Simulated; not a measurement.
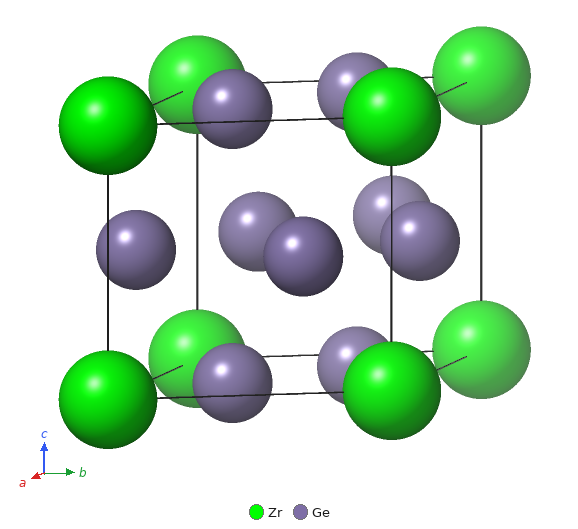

We look at a spheres-only model of the crystal slightly off an axis. The parallelepiped is the conventional unit cell. Cell: a = 5.15 Å, b = 5.15 Å, c = 4.92 Å, α = 90.00°, β = 90.00°, γ = 120.00°.

Provenance: a structure type filled with these elements by a generator (whether the compound takes this form wasn't checked). Earlier steps of the study, as a rule a relaxation of our own, may have changed the cell and positions, so they can lie some per cent off the listed ones. The program was used for an electronic-structure calculation on it.

> Notes on the structure:

The stoichiometry is ZrGe₅. The lattice is primitive hexagonal and the space group P-62m (No. 189). Content of the cell: 1 Zr, 5 Ge (Z = 1). The Zr atoms are each bonded to twelve Ge in an anticuboctahedral arrangement at about 2.9 Å.

Computational set-up: DFT PBE, scalar-relativistic, plane waves, PAW, a cutoff energy of 420 eV, a 12×12×8 sampling of the Brillouin zone, Gaussian smearing of 0.1 eV, no spin polarisation.

> Metal or not?

A metal: bands cross the Fermi level.

> What does a Bader analysis give?

Zr +1.27 e; Ge -0.29 to -0.21 e.

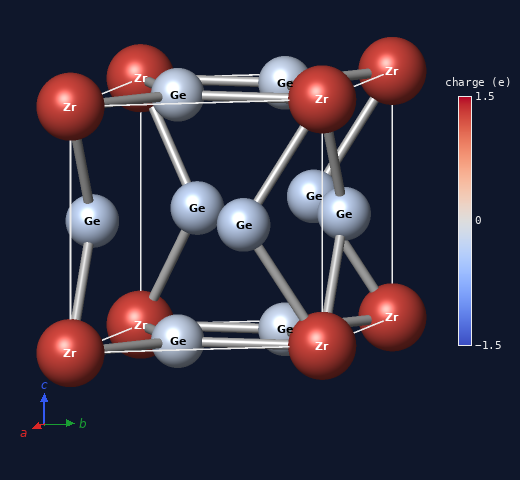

The atoms coloured by those charges. The run's cell of 6 atoms is drawn.

> Is the structure relaxed at this level of theory?

Yes. All forces vanish to within 0.01 eV/Å. The pressure is 0.0 GPa, close to zero.

Cost: the PBE single point behind this (6 atoms in its input) took 3.9 min of wall time on one thread of Arm Neoverse V1, with a peak memory of 0.88 GiB. The command was `dft run input.yaml --threads 1 --pin off --max-ram 2560MiB --backend cpu --events-out ev --progress --plain --runs-dir out`. The host was shared with other jobs. The program was a development build.
